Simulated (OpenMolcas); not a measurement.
Single-point calculation of CH2F2 (part 1 of 2)

CH2F2, SMILES FCF, computed with B2PLYP/aug-cc-pVDZ, RKS (OpenMolcas 26.06).

The geometry comes from this level: PBE0-D4/def2-TZVP.

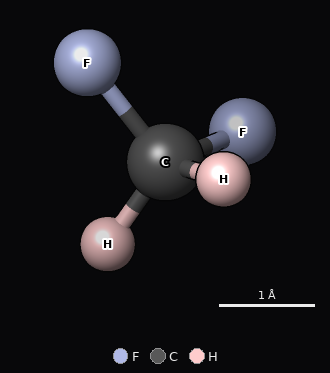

**Figure 1.** The structure (ball-and-stick view, seen at a tilt).

**The input**
```
&GATEWAY
  BasLib=$CurrDir
  Coord
  5
  angstrom
  F       -1.073300       0.191200       0.698300
  C        0.010100      -0.016900      -0.082300
  F        1.090500      -0.179200       0.713200
  H       -0.142700      -0.932900      -0.659500
  H        0.165300       0.864200      -0.711100
  Basis=aug-cc-pVDZ
  Group=NoSym

&SEWARD
  GridInput
  Grid=UltraFine
  End of Grid

&SCF
  KSDFT=B2PLYP_SCF
  Thresholds=1e-10 1e-07 1e-07 1e-05
  PrOrbitals=1 1

&MBPT2
  Frozen=3
```

Launched with:
```bash
export MOLCAS_MEM=1860
pymolcas test.input > test.log
```

**Output**
```
--- Start Module: gateway ---

                                              &GATEWAY

                       available to each process: 1.9 GB of memory, 1 thread

 Basis Set     1 Label: F.AUG-CC-PVDZ
 Basis set is read from library:.
 basistype.tbl is not found

 Basis Set     2 Label: C.AUG-CC-PVDZ
 Basis set is read from library:.
 basistype.tbl is not found

 Basis Set     3 Label: F.AUG-CC-PVDZ
 Basis set is read from library:.
 basistype.tbl is not found

 Basis Set     4 Label: H.AUG-CC-PVDZ
 Basis set is read from library:.
 basistype.tbl is not found

++    Symmetry information:
      ---------------------

                    Character Table for C1

                             E
                    a        1  x, y, xy, Rz, z, xz, Ry, yz, Rx, I
--

++    Basis set information:
      ----------------------

      Basis set label: F.AUG-CC-PVDZ.........

      Electronic valence basis set:
      ------------------
      Associated Effective Charge   9.000000 au
      Associated Actual Charge      9.000000 au
      Nuclear Model: Point charge

      Shell  nPrim  nBasis  Cartesian Spherical Contaminant
         s      10       4        X
         p       5       3        X
         d       2       2                 X

      Basis set label: C.AUG-CC-PVDZ.........

      Electronic valence basis set:
      ------------------
      Associated Effective Charge   6.000000 au
      Associated Actual Charge      6.000000 au
      Nuclear Model: Point charge

      Shell  nPrim  nBasis  Cartesian Spherical Contaminant
         s      10       4        X
         p       5       3        X
         d       2       2                 X

      Basis set label: F.AUG-CC-PVDZ.........

      Electronic valence basis set:
      ------------------
      Associated Effective Charge   9.000000 au
      Associated Actual Charge      9.000000 au
      Nuclear Model: Point charge

      Shell  nPrim  nBasis  Cartesian Spherical Contaminant
         s      10       4        X
         p       5       3        X
         d       2       2                 X

      Basis set label: H.AUG-CC-PVDZ.........

      Electronic valence basis set:
      ------------------
      Associated Effective Charge   1.000000 au
      Associated Actual Charge      1.000000 au
      Nuclear Model: Point charge

      Shell  nPrim  nBasis  Cartesian Spherical Contaminant
         s       5       3        X
         p       2       2        X
--

++    Molecular structure info:
      -------------------------

                    ************************************************
                    **** Cartesian Coordinates / bohr, angstrom ****
                    ************************************************

     Center  Label                x              y              z                     x              y              z
        1      F1              -2.028243       0.361316       1.319596             -1.073300       0.191200       0.698300
        2      C2               0.019086      -0.031936      -0.155524              0.010100      -0.016900      -0.082300
        3      F3               2.060746      -0.338639       1.347753              1.090500      -0.179200       0.713200
        4      H4              -0.269664      -1.762926      -1.246274             -0.142700      -0.932900      -0.659500
        5      H5               0.312372       1.633101      -1.343784              0.165300       0.864200      -0.711100

                    ***************************************
                    *    InterNuclear Distances / bohr    *
                    ***************************************

               1 F1            2 C2            3 F3            4 H4            5 H5
    1 F1       0.000000
    2 C2       2.553857        0.000000
    3 F3       4.148562        2.553876        0.000000
    4 H4       3.766788        2.066261        3.766747        0.000000
    5 H5       3.766897        2.066477        3.766822        3.446922        0.000000

                    *******************************************
                    *    InterNuclear Distances / angstrom    *
                    *******************************************

               1 F1            2 C2            3 F3            4 H4            5 H5
    1 F1       0.000000
    2 C2       1.351443        0.000000
    3 F3       2.195324        1.351453        0.000000
    4 H4       1.993298        1.093418        1.993277        0.000000
    5 H5       1.993356        1.093533        1.993316        1.824033        0.000000

                    **************************************
                    *    Valence Bond Angles / degree    *
                    **************************************
                          Atom centers                 Phi
                      1 F1       2 C2       3 F3       108.63
                      1 F1       2 C2       4 H4       108.78
                      1 F1       2 C2       5 H5       108.77
                      3 F3       2 C2       4 H4       108.77
                      3 F3       2 C2       5 H5       108.77
                      4 H4       2 C2       5 H5       113.03
--

            Nuclear Potential Energy             77.46821051 au

--- Stop Module: gateway /rc=_RC_ALL_IS_WELL_ ---

--- Start Module: seward ---

                                              &SEWARD

                       available to each process: 1.9 GB of memory, 1 thread

               SEWARD will generate:
                  Multipole Moment integrals up to order  2
                  Kinetic Energy integrals
                  Nuclear Attraction integrals (point charge)
                  One-Electron Hamiltonian integrals
                  Velocity integrals
                  Orbital angular momentum around (  0.0171  -0.0016   0.8882 )
                  Velocity quadrupole around (  0.0171  -0.0016   0.8882 )
                  Two-Electron Repulsion integrals

                   Integrals are discarded if absolute value <: 1.00E-14
                   Integral cutoff threshold is set to       <: 1.00E-16

            Nuclear Potential Energy             77.46821051 au

      Basis set specifications :
      Symmetry species         a
      Basis functions           87

--- Stop Module: seward /rc=_RC_ALL_IS_WELL_ ---
--- Module seward spent 2 seconds ---

--- Start Module: scf ---

                                                &SCF

                       available to each process: 1.9 GB of memory, 1 thread

 ###############################################################################
 ###     Minimized-density-differences option turned off!                    ###
 ###############################################################################
++    Input section:
      --------------

      Header of the integral files:

      Cartesian coordinates in angstrom:
      -----------------------------------------------------
      No.  Label        X            Y            Z
      -----------------------------------------------------
       1   F1        -1.07330000   0.19120000   0.69830000
       2   C2         0.01010000  -0.01690000  -0.08230000
       3   F3         1.09050000  -0.17920000   0.71320000
       4   H4        -0.14270000  -0.93290000  -0.65950000
       5   H5         0.16530000   0.86420000  -0.71110000
      -----------------------------------------------------
      Nuclear repulsion energy =   77.46821051
--

++    Orbital specifications:
      -----------------------

      Symmetry species               1
                                     a
      Frozen orbitals                0
      Occupied orbitals             13
      Secondary orbitals            74
      Deleted orbitals               0
      Total number of orbitals      87
      Number of basis functions     87
--

      Molecular charge                           0.000

      Numerical integration parameters
      --------------------------------
      Radial quadrature type:                         MHL
      Size of radial grid:                            99
      Lebedev angular grid:                           41
      Angular grid pruned with the crowding factor:  1.00E+10
                                 and fading factor:  1.00E+01
      Screening threshold for integral computation:   1.00E-11
      Radial quadrature accuracy:                     1.00E-25
      Maximum batch size:                             128
      AO values are stored on disk
      The same grid will be used for all iterations.

      DFT functional specifications
      -----------------------------
      Using Libxc version: 6.2.2
      Please cite the following reference:
      S. Lehtola, C. Steigemann, M. J.T. Oliveira, and M. A.L. Marques.,  SoftwareX 7, 1–5 (2018) doi:10.1016/j.softx.2017.11.002

      * Becke 88
        - A. D. Becke.,  Phys. Rev. A 38, 3098 (1988) doi:10.1103/PhysRevA.38.3098
      * Lee, Yang & Parr
        - C. Lee, W. Yang, and R. G. Parr.,  Phys. Rev. B 37, 785 (1988) doi:10.1103/PhysRevB.37.785
        - B. Miehlich, A. Savin, H. Stoll, and H. Preuss.,  Chem. Phys. Lett. 157, 200 (1989) doi:10.1016/0009-2614(89)87234-3

++    Optimization specifications:
      ----------------------------

      SCF Algorithm: Conventional
      D(i)-D(i-1) density differences are used
      Number of density matrices in core                 5
      Maximum number of NDDO SCF iterations            400
      Maximum number of HF SCF iterations              400
      Threshold for SCF energy change             1.00E-10
      Threshold for density matrix                1.00E-07
      Threshold for Fock matrix                   1.00E-07
      Threshold for linear dependence             1.00E-09
      Threshold at which DIIS is turned on        1.50E-01
      Maximum depth in the DIIS procedure                5
      Maximum depth in the BFGS Hessian update          30
      Threshold at which QNR/C2DIIS is turned on  7.50E-02
      Threshold for Norm(delta) (QNR/C2DIIS)      1.00E-05
      All orbitals punched on: SCFORB
--

      Input vectors read from INPORB
      Orbital file label: *Guess orbitals

++ Convergence information
                                   B2PLYP_SCF iterations: Energy and convergence statistics
```

Run time: the OpenMolcas run behind this (5 atoms in its input) needed 17 s (wall time) on one thread of Intel Xeon Platinum 8375C (Ice Lake). The host was shared with other jobs.
